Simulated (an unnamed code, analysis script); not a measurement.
# Spin spirals in MnPd

MnPd (space group P4/mmm, No. 123); a = 2.877 Å and c = 3.585 Å. In a spin spiral the moment turns by a fixed angle from cell to cell, set by the wavevector q: Γ is the ferromagnet. The energies were computed in the unnamed code with PBEsol, for flat spirals of the Mn moments (3.88 μB at Γ), without spin–orbit coupling.

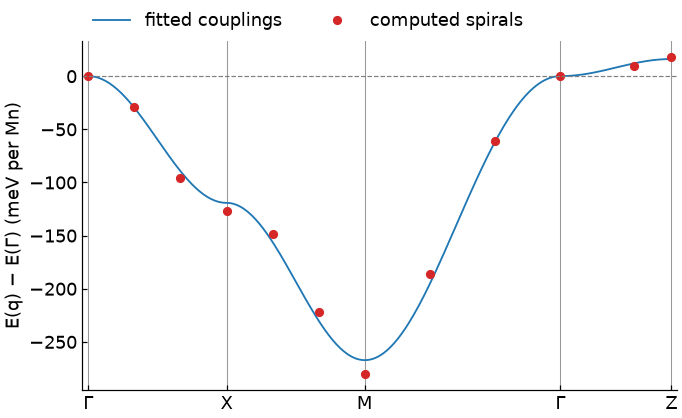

The lowest of the computed points lies at M, q = (0.5, 0.5, 0) in units of the primitive cell's reciprocal vectors, 280.2 meV per Mn below the ferromagnet. There the moments alternate between two opposite directions, so the crystal prefers an antiferromagnetic order on this path. The line is a Heisenberg model with three shells of couplings, fitted to all spirals that were run; it misses the points shown by 12.9 meV at most. Its strongest coupling is −33.4 meV, between Mn atoms 2.88 Å apart (each pair counted twice in the energy, positive for parallel). The measured Néel temperature is about 780 K (arXiv:2003.11569), though the pattern of that order isn't compared here.

Measured cost of this study's runs, whether or not they are used above (unnamed code, SCF, from a saved state, PBEsol, spin spiral, MnPd, 2 atoms, k-mesh 12×12×12, cutoff 420 eV): 11 runs, 45 s to 3.2 min each, on 1 thread of Arm Neoverse V2, shared host.

Each time is that of one step. Some steps read the files of earlier runs, which need not all be listed here.
